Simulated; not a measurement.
# Collinear magnetic orders of LuZnFeO4, part 2 of 2

Aim: find out whether LuZnFeO4 carries moments, and which collinear order costs least.

Plane-wave spin-polarised DFT; first run at LDA with U = 4.5 eV on Fe d; each input names its own settings.

So far, largest site moment (μB): step 2 (run 1 (ferro +)) 3.87.

In doubt: couplings from runs with rigid moments are approximate, which bears on exchange couplings and what follows from them.

**3. Run 2 (antiferro q=(0,0,1/2) +−)**

Level of this step: LDA with U = 4.5 eV on Fe d; plane-wave spin-polarised DFT, collinear, default PAW files, self-consistent single point.

Wavevectors q are in fractions of the reciprocal vectors of the first cell as typed.

Now an order with opposed moments, at the same cutoff and smearing.

To compare like with like, the orbital state of the lowest run so far is carried over.

The cell is doubled to 14 atoms to hold this order.

input.yaml

```yaml
crystal:
  lattice:
    - [1.71440242, 0.9898106987, 8.6070278776]
    - [-1.71440242, 0.9898106987, 8.6070278776]
    - [0.0, -3.9592427946, 17.2140557552]
  atoms:
    - { symbol: Lu, position: [0.003035, 0.003035, 0.0015175] }
    - { symbol: Lu, position: [0.003035, 0.003035, 0.5015175] }
    - { symbol: Zn, position: [0.219243, 0.219243, 0.1096215] }
    - { symbol: Zn, position: [0.219243, 0.219243, 0.6096215] }
    - { symbol: Fe, position: [0.78665, 0.78665, 0.393325], spin: 4.0 }
    - { symbol: Fe, position: [0.78665, 0.78665, 0.893325], spin: -4.0 }
    - { symbol: O, position: [0.120009, 0.120009, 0.0600045] }
    - { symbol: O, position: [0.120009, 0.120009, 0.5600045] }
    - { symbol: O, position: [0.86503, 0.86503, 0.432515] }
    - { symbol: O, position: [0.86503, 0.86503, 0.932515] }
    - { symbol: O, position: [0.296212, 0.296212, 0.148106] }
    - { symbol: O, position: [0.296212, 0.296212, 0.648106] }
    - { symbol: O, position: [0.70982, 0.70982, 0.35491] }
    - { symbol: O, position: [0.70982, 0.70982, 0.85491] }
magnetization:
  spin_polarized: true
kpoints:
  mp_grid: { grid: [8, 8, 4] }
hamiltonian:
  xc: lda
  hubbard:
    occupation_matrices:
      a2_more:
        matrix:
          - [0.9939, 0.0, 0.0, 0.0, 0.0]
          - [0.0, 0.998, 0.0, 0.0, 0.0]
          - [0.0, 0.0, 0.998, 0.0, 0.0]
          - [0.0, 0.0, 0.0, 0.9963, 0.0]
          - [0.0, 0.0, 0.0, 0.0, 0.9963]
      a2_less:
        matrix:
          - [0.3489, 0.0, 0.0, 0.0, 0.0]
          - [0.0, 0.1241, 0.0, 0.0, 0.0017]
          - [0.0, 0.0, 0.1241, 0.0017, 0.0]
          - [0.0, 0.0, 0.0017, 0.1589, 0.0]
          - [0.0, 0.0017, 0.0, 0.0, 0.1589]
    sites:
      - { site: 4, l: d, u_eff: 4.5, starting_ns: [{ spin: up, occupation_matrix: a2_more }, { spin: down, occupation_matrix: a2_less }] }
      - { site: 5, l: d, u_eff: 4.5, starting_ns: [{ spin: up, occupation_matrix: a2_less }, { spin: down, occupation_matrix: a2_more }] }
    projectors: ortho-atomic
scf:
  occupations: { method: fermi_dirac, width: 0.05 }
  lower_state_search: "off"
checkpoint:
  write: ground.run
  compress: false
  write_wavefunctions: false
  write_every: 100000
```

The run is started by

```
$ dft run input.yaml --threads 4 --pin off --max-ram 8192MiB --backend cpu --events-out ev --progress --plain --runs-dir out
```

Numbers of over 12 decimals in the logs are rounded to 6 here.

Log:

```text
[...]
Crystal: 14 atoms, lattice volume = 175.267 Å³
Basis set: ecut = 420 eV, 3435 PW (Γ), FFT grids on a1−a2, a2, −a1−a2+a3
Bands: 98, of which v1, the nominal top of the filled ones, is band 77 counted from 1 (76 counted from 0)
Symmetry: 2 space group operations
[...]
k-points: 78 of 256 (time reversal used)
[...]
Starting moments: Σ|m| = 8 μB on 2 of 14 sites
Starting magnetic order: antiferromagnet; a translation exchanges its spin sublattices: spin-degenerate at every k-point
[...]
SCF iter   1: F=—  HF=-48778.348406 eV  |F-HF|=—  |Δ(HF+E_count)|=         —  Δρ=7.27e-2 (↑7.27e-2 ↓7.27e-2)  dr2=1.21e2  dr2_m=5.67e-1  M=0.000 μB ∫|m|=8.668 μB  β_m=1.00  ethr=3.10e-3  ⟨swp⟩=5.0  Hψ=32194  notcnv=0  defer=19
[...]
SCF iter  15: F=—  HF=-48765.521281 eV  |F-HF|=—  |Δ(HF+E_count)|=   1.46e-4  Δρ=2.23e-4 (↑2.23e-4 ↓2.23e-4)  dr2=1.33e-5  dr2_m=7.49e-5  M=0.000 μB ∫|m|=9.048 μB  β_m=0.30  ethr=2.92e-8  ⟨swp⟩=2.9  Hψ=12847  notcnv=0  defer=1074
[...]
spin-set hold released at iteration 15 (site moments' squared step at or under half its running peak, from the soft ceiling on): the magnetisation degrees of freedom join the quasi-Newton model from the next iteration; the mixer history was flushed
SCF iter  16: F=—  HF=-48765.521357 eV  |F-HF|=—  |Δ(HF+E_count)|=   7.57e-5  Δρ=1.90e-4 (↑1.90e-4 ↓1.90e-4)  dr2=8.96e-6  dr2_m=5.59e-5  M=0.000 μB ∫|m|=9.047 μB  β_m=0.65  ethr=8.64e-9  ⟨swp⟩=2.1  Hψ=12664  notcnv=0  defer=1074
[...]
SCF iter  20: F=-48765.521450 eV  HF=-48765.521450 eV  |F-HF|=8.08e-8  |Δ(HF+E_count)|=   9.34e-8  Δρ=4.89e-6 (↑4.89e-6 ↓4.89e-6)  dr2=8.87e-8  dr2_m=1.57e-8  M=0.000 μB ∫|m|=9.048 μB  ethr=6.49e-11  ⟨swp⟩=3.5  Hψ=29701  notcnv=0
SCF 1 converged in 20 iterations: F = -48765.521450 eV  dr2 = 8.87e-8
[...]
SCF converged after 20 iterations
Magnetization: 0.0000 μB (77.0000 up, 77.0000 down)
Absolute magnetization: 9.0526 μB (∫|ρ↑−ρ↓|, with the PAW one-centre terms)
[...]
Per-site moments (μB) at R_I (Å): [(-0.00210248, 0.921639), (0.00210248, 0.921639), (-0.00171989, 0.819812), (0.00171989, 0.819812), (3.781725, 0.816594), (-3.781725, 0.816594), (-0.090219, 0.816594), (0.090219, 0.816594), (0.092256, 0.834841), (-0.092256, 0.834841), (-0.00310144, 0.819812), (0.00310144, 0.819812), (0.100582, 0.818331), (-0.100582, 0.818331)]
Free energy (F): -48765.521450 eV
[...]
Internal energy: -48765.521450 eV  (E = F + TS)
E sigma→0 (E₀):  -48765.521450 eV
Entropy (-TS):   -0.000000 eV (-0.000 meV/atom)
Fermi energy:    9.931577 eV
[...]
--- Specified on-site occupations, and those of the state reported ---
  electrons in the specified blocks: 11.7948 specified, 11.9074 found
  site 5 (l=d) ↑: largest change of an orbital's occupation 0.0486; electrons 0.9149 specified, 0.9850 found; spectral distance 0.0632
  site 4 (l=d) ↓: largest change of an orbital's occupation 0.0486; electrons 0.9149 specified, 0.9850 found; spectral distance 0.0632
[...]
Occupation matrices written to <dir>
```

Wall time 1.8 min (4 threads of Arm Neoverse V1, shared host); peak memory 2.1 GiB.

Site moment by atom:

```csv
atom,site moment (μB)
Lu1,0.00
Lu2,0.00
Zn3,0.00
Zn4,0.00
Fe5,3.78
Fe6,-3.78
O7,-0.09
O8,0.09
O9,0.09
O10,-0.09
O11,0.00
O12,0.00
O13,0.10
O14,-0.10
```

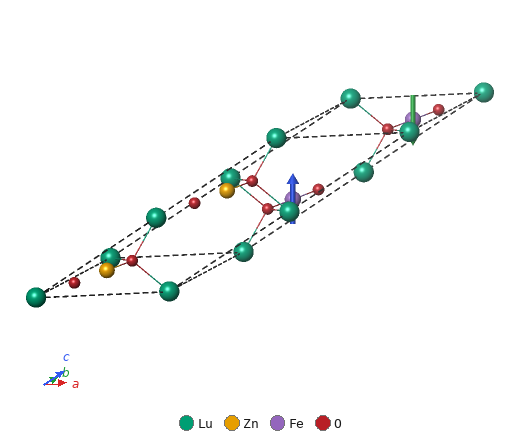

Site moment as arrows, the longest 3.78 μB. Up and down stand for the sign. Arrows give size and sign along the axis of quantisation, drawn up and down the page. The two directions have two colours. Bonds to atoms that aren't drawn are left out. Some periodic images of atoms are drawn too.

The run ends antiferromagnetic, with moments up to 3.78 μB, 28.6 meV an atom below the first run in free energy.

**4. Order 3, typed as ferro +**

A self-consistent run from these starting moments shows which magnetic state they lead to.

The same order again, its shells started from the orbital state of the lowest run.

input.yaml

```yaml
crystal:
  lattice:
    - [1.71440242, 0.9898106987, 8.6070278776]
    - [-1.71440242, 0.9898106987, 8.6070278776]
    - [0.0, -1.9796213973, 8.6070278776]
  atoms:
    - { symbol: Lu, position: [0.003035, 0.003035, 0.003035] }
    - { symbol: Zn, position: [0.219243, 0.219243, 0.219243] }
    - { symbol: Fe, position: [0.78665, 0.78665, 0.78665], spin: 4.0 }
    - { symbol: O, position: [0.120009, 0.120009, 0.120009] }
    - { symbol: O, position: [0.86503, 0.86503, 0.86503] }
    - { symbol: O, position: [0.296212, 0.296212, 0.296212] }
    - { symbol: O, position: [0.70982, 0.70982, 0.70982] }
magnetization:
  spin_polarized: true
kpoints:
  mp_grid: { grid: [8, 8, 8] }
hamiltonian:
  xc: lda
  hubbard:
    occupation_matrices:
      a2_more:
        matrix:
          - [0.9874, 0.0, 0.0, 0.0012, 0.0]
          - [0.0, 0.9979, 0.0, 0.0, 0.0]
          - [0.0, 0.0, 0.9979, 0.0, 0.0]
          - [0.0012, 0.0, 0.0, 0.9917, 0.0]
          - [0.0, 0.0, 0.0, 0.0, 0.9939]
      a2_less:
        matrix:
          - [0.3553, 0.0, 0.0005, -0.0006, 0.0]
          - [0.0, 0.1142, 0.0, 0.0, 0.0022]
          - [0.0005, 0.0, 0.1123, 0.0037, 0.0]
          - [-0.0006, 0.0, 0.0037, 0.2074, 0.0]
          - [0.0, 0.0022, 0.0, 0.0, 0.1958]
    sites:
      - { site: 2, l: d, u_eff: 4.5, starting_ns: [{ spin: up, occupation_matrix: a2_more }, { spin: down, occupation_matrix: a2_less }] }
    projectors: ortho-atomic
scf:
  occupations: { method: fermi_dirac, width: 0.05 }
  lower_state_search: "off"
checkpoint:
  write: ground.run
  compress: false
  write_wavefunctions: false
  write_every: 100000
```

Log:

```text
[...]
Free energy (F): -24382.560395 eV
[...]
Internal energy: -24382.560284 eV  (E = F + TS)
E sigma→0 (E₀):  -24382.560340 eV
Entropy (-TS):   -0.000111 eV (-0.016 meV/atom)
Fermi energy:    9.664026 eV
[...]
--- Specified on-site occupations, and those of the state reported ---
  electrons in the specified blocks: 5.9538 specified, 5.8975 found
[...]
Occupation matrices written to <dir>
[key lines of the parts left out:]
SCF converged after 20 iterations
Magnetization: 4.9997 μB (40.9999 up, 36.0001 down)
```

The job ended after 87 s (4 threads; peak memory 1.2 GiB; 5.5 min of CPU time).

Site moment by atom:

```csv
atom,site moment (μB)
Lu1,0.01
Zn2,0.01
Fe3,3.87
O4,0.33
O5,0.12
O6,0.02
O7,0.12
```

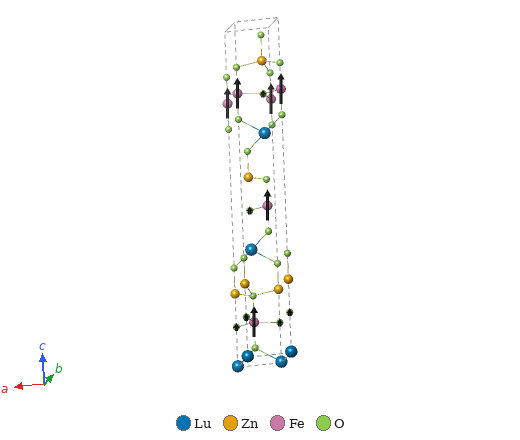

Site moment as arrows, the longest 3.87 μB. Up and down stand for the sign. Arrows give size and sign along the axis of quantisation, drawn up and down the page. Each arrow also spans its atom, so small moments look longer than they are. Bonds to atoms that aren't drawn are left out. Some periodic images of atoms are drawn too.

The run ends ferromagnetic, with moments up to 3.87 μB.

It ends on the same state as the earlier run of this order.

**5. Energies of the orders**

Lowest of the starts tried; no proof of the ground state. Ranking, by row:

```csv
typed order,final state,order kept,energy over the lowest (meV an atom),energy (meV a magnetic atom),largest moment (μB),net moment (μB a cell),atoms
"antiferro q=(0,0,1/2) +-",antiferromagnetic,yes,0,0,3.782,0,14
ferro +,ferromagnetic,yes,28.62,200.3,3.871,5,7
```

**6. Outcome**

```yaml
lowest_state_found: antiferromagnetic (typed antiferro q=(0,0,1/2) +−)
largest_site_moment_in_that_state: 3.78 μB
net_moment_a_cell_in_that_state: 0 μB
next_state: ferromagnetic, 200 meV a magnetic atom higher
```

Of the runs that finished, the antiferromagnetic state from the start «antiferro q=(0,0,1/2) +−» lies lowest, with moments up to 3.78 μB, 200 meV a magnetic atom below the next, a ferromagnetic state. The moments on Fe change by no more than 3 % between the orders, so they keep their size. A coupling run on the lowest state with moments reads a negative rotation (-35 meV a cell at q = (0.00, 0.30, 0.40) of its cell, a point of a coarse mesh), so another order, collinear or not, may lie lower; for orders in the ranking the self-consistent energies outweigh this reading.

**Limits.** Only 2 distinct collinear end states were compared; further patterns, canted and longer-period orders are not in the ranking. The cell is a computed entry of a database, at its computed volume; whether it is the phase that this substance takes at low temperature was not checked, so the results belong to this structure alone. The program's own search for lower states was off in the run that this rests on.

[Logs and program files are shortened in this print: banners, set-up blocks, solver, clock and traceback lines can be left out without a mark of their own.]

[Logs are printed without paths, hosts, clocks, repeated set-up lines and the standing remarks that a program may print on its own settings, such as how far it seeks lower states.]

[Hosts, paths, dates, database ids (printed as entryN), source tags and the programs' standing remarks are cut or masked in the printed files.]

[Where a cell is said to come from a database of computed structures, the database is the Materials Project.]
